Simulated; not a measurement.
A series of runs on InGa2N3 (Cmc2_1).

```
In Ga N
1.0
     5.00434   -2.88652    0.00000
     5.00434    2.88652    0.00000
     0.00000    0.00000    5.39030
In Ga N
2 4 6
Direct
  0.32527 0.67473 0.98970
  0.67473 0.32527 0.48970
  0.00709 0.33385 0.99257
  0.66615 0.99291 0.99257
  0.99291 0.66615 0.49257
  0.33385 0.00709 0.49257
  0.02683 0.33368 0.35888
  0.66632 0.97318 0.35888
  0.97318 0.66632 0.85888
  0.33368 0.02683 0.85888
  0.30745 0.69256 0.39539
  0.69256 0.30745 0.89539
```

The cell and positions are those that the Materials Project relaxed with its own functionals (PBE, PBE+U or r2SCAN), kept fixed.

Gaps on one mesh (3×3×2 mesh, 649 empty bands, screening to 150 eV, PAW set soft_1 files) as the start is changed. Program: an electronic-structure code.

```
          run  U (eV)  start gap (eV)  G0W0 gap (eV)
          PBE       0           0.892          1.530
PBE+U(Ga-d,5)       5           0.924          1.548
PBE+U(Ga-d,8)       8           0.939          1.559
```

**Question.** Fit the last column against U by a straight line and predict the withheld run, PBE+U(Ga-d,4) (U = 4). How good is the prediction?

Least squares: the means are x = 4.333 and y = 1.546 eV; Σ(x − x̄)(y − ȳ) = 0.1203 and Σ(x − x̄)² = 32.67, so the slope is 0.003682.

G0W0: 1.530 +0.00368 x eV, with an r.m.s. residual of 0.000 eV. It predicts 1.545 eV; the run gave 1.544 eV, a miss of −0.001 eV, 3 % of the range of the series. The prediction is good.

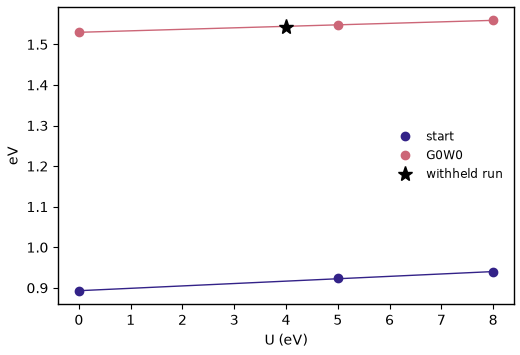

The fit and the withheld run.

The slopes are 0.006 (start) and 0.004 (G0W0) eV per unit.

Limits: not at the basis limit; no spin-orbit coupling; coarse k mesh.

Wall times in the study that this comes from, which may hold more runs than are used here (G0W0, InGa2N3, 12 atoms, k-mesh 3×3×2, cutoff 420 eV, 649 empty bands, screening cutoff 150 eV, contour deformation), all on 1 × NVIDIA H100 80GB HBM3 (shared by up to 6 runs) with 2 threads of AMD EPYC 7R13 (Zen 3), shared host:

| level | runs | wall time |
| --- | --- | --- |
| PBE | 1 | 37 s |
| PBE+U | 3 | 20 to 26 s each |

[Paths, hosts, dates, memory and timing lines, banners, echoed tables and standing remarks are left out of the program output.]

[Logs are printed without paths, hosts, clocks, repeated set-up lines and the standing remarks that a program may print on its own settings, such as how far it seeks lower states.]

[Runs of the session that timed out or met a known fault of the program may be left out.]

[Cells called generated may have been cut or substituted from an entry of the Crystallography Open Database or the Materials Project.]

[Hosts, paths, dates, database ids (printed as entryN), source tags and the programs' standing remarks are cut or masked in the printed files.]
